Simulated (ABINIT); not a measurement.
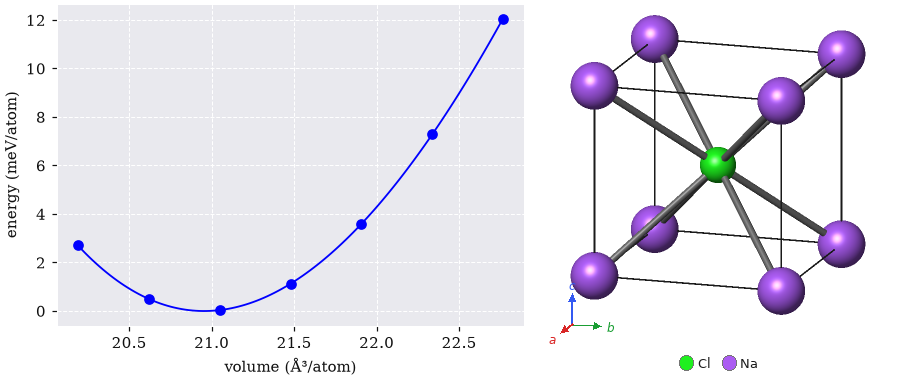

The figure shows the energy against volume for NaCl, space group Pm-3m (No. 221). The conventional cell is drawn beside the plot.

The given structure:
```xyz
2
Lattice="3.5022 0.0000 0.0000 0.0000 3.5022 0.0000 0.0000 0.0000 3.5022" Properties=species:S:1:pos:R:3 pbc="T T T"
Cl    1.7511    1.7511    1.7511
Na    0.0000    0.0000    0.0000
```

Computed with ABINIT 10.8.3: plane-wave DFT, no spin polarisation; energies at scaled volumes of the given cell, shape and fractions fixed, counted from the fit's minimum, third-order Birch-Murnaghan fit. Level: r2SCAN.

```json
{"setting": "k mesh", "value": "5×5×5"}
{"setting": "occupations", "value": "Fermi–Dirac"}
{"setting": "smearing width", "value": "0.05 eV"}
{"setting": "potentials", "value": "SG15 NC PBE v1.2"}
{"setting": "wave cutoff", "value": "1306 eV"}
```

From this curve and the settings, what does the calculation give for the pressure at the same points?

The pressure falls from 1.14 GPa at volume 20.19 Å³/atom to −2.00 GPa at 22.77 Å³/atom, and changes sign near 20.94 Å³/atom.

```csv
volume (Å³/atom),pressure (GPa)
20.19,1.14
20.62,0.45
21.05,-0.16
21.48,-0.70
21.91,-1.19
22.34,-1.62
22.77,-2.00
```

Keep in mind: meta gga on norm conserving file of another functional; pressures at fixed basis lie under the slope of the energies.

Timing: the r2SCAN equation of state behind this (2 atoms in its input) took 1.9 min (wall time) on 4 MPI ranks of Arm Neoverse V1. Launch command: `mpirun --bind-to none -np 4 abinit run.abi > log 2>&1`. The host was shared with other jobs.
